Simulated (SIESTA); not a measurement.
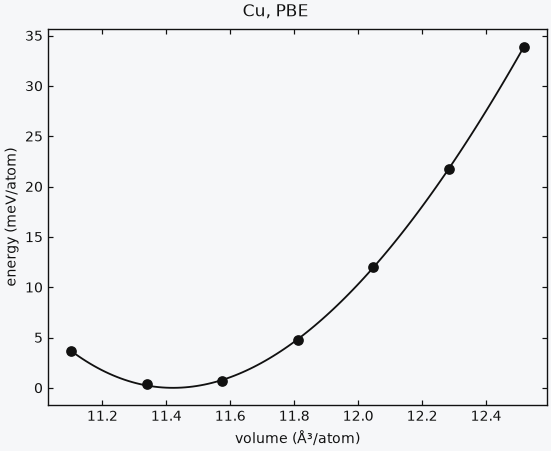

Method: DFT in numerical atomic orbitals with pseudopotentials, no spin polarisation; energies at scaled volumes of the given cell, shape and fractions fixed, counted from the fit's minimum, third-order Birch-Murnaghan fit (SIESTA 5.4.2). Level: PBE.

- k mesh: 13×13×13
- occupations: Fermi–Dirac
- smearing width: 0.05 eV
- potentials: PseudoDojo 0.4 standard NC
- program settings: basis SZ, mesh cutoff 800 Ry

Cell as given: a = 2.556 Å, b = 2.556 Å, c = 2.556 Å, α = 60.00°, β = 60.00°, γ = 60.00°; 1 atom.

Caption: Energy against volume for Cu, space group Fm-3m (No. 225).

A third-order Birch–Murnaghan fit gives V0 = 11.42 Å³/atom, B0 = 125 GPa and B′ = 5.2. The energy is 3.64 meV/atom at volume 11.10 Å³/atom and 33.90 meV/atom at 12.52 Å³/atom; the lowest computed point is at volume 11.34 Å³/atom (0.39 meV/atom).

Caveats: basis without polarisation orbitals; short basis over semicore shells.

Input file:
```
from ase import Atoms
from ase.calculators.siesta import Siesta
from ase.units import Ry, GPa
from ase.eos import EquationOfState

atoms = Atoms(
    ['Cu'],
    cell=[
        [0.0, 1.8075, 1.8075],
        [1.8075, 0.0, 1.8075],
        [1.8075, 1.8075, 0.0],
    ],
    scaled_positions=[
        [0.0, 0.0, 0.0],
    ],
    pbc=True,
)

fdf = {
    'SCFMustConverge': False,
    'OccupationFunction': 'FD',
    'ElectronicTemperature': '0.05 eV',
    'MaxSCFIterations': '120',
    'SCF.Mixer.Method': 'Pulay',
    'SCF.Mixer.Weight': '0.25',
    'SCF.Mixer.History': '8',
    'SCF.DM.Tolerance': '5.0e-05',
    'SCF.H.Tolerance': '1.0e-03 eV',
    'WriteForces': 'true',
    'Charge.Mulliken': 'end',
}
calc = Siesta(
    label="Cu",
    command="siesta < PREFIX.fdf > PREFIX.out",
    pseudo_path="pseudos",
    pseudo_qualifier="",
    xc=('GGA', 'PBE'),
    basis_set="SZ",
    mesh_cutoff=800 * Ry,
    energy_shift=0.05 * Ry,
    kpts=[13, 13, 13],
    spin="non-polarized",
    fdf_arguments=fdf,
)
atoms.calc = calc

cell0 = atoms.cell.copy()
volumes, energies = [], []
for x in [0.94, 0.96, 0.98, 1.0, 1.02, 1.04, 1.06]:
    atoms.set_cell(cell0 * x ** (1 / 3), scale_atoms=True)
    volumes.append(atoms.get_volume() / len(atoms))
    energies.append(atoms.get_potential_energy(force_consistent=True) / len(atoms))
    print(f"V = {volumes[-1]:.5f} A^3/atom   F = {energies[-1]:.6f} eV/atom", flush=True)
v0, e0, b0 = EquationOfState(volumes, energies, eos="birchmurnaghan").fit()
print(f"v0 = {v0:.4f} A^3/atom, e0 = {e0:.5f} eV/atom, B0 = {b0 / GPa:.1f} GPa")
```

Run as:
```bash
python run.py
```

Timing: the PBE equation of state behind this took 15 s (wall time) on one thread of Arm Neoverse V1. The host was shared with other jobs.
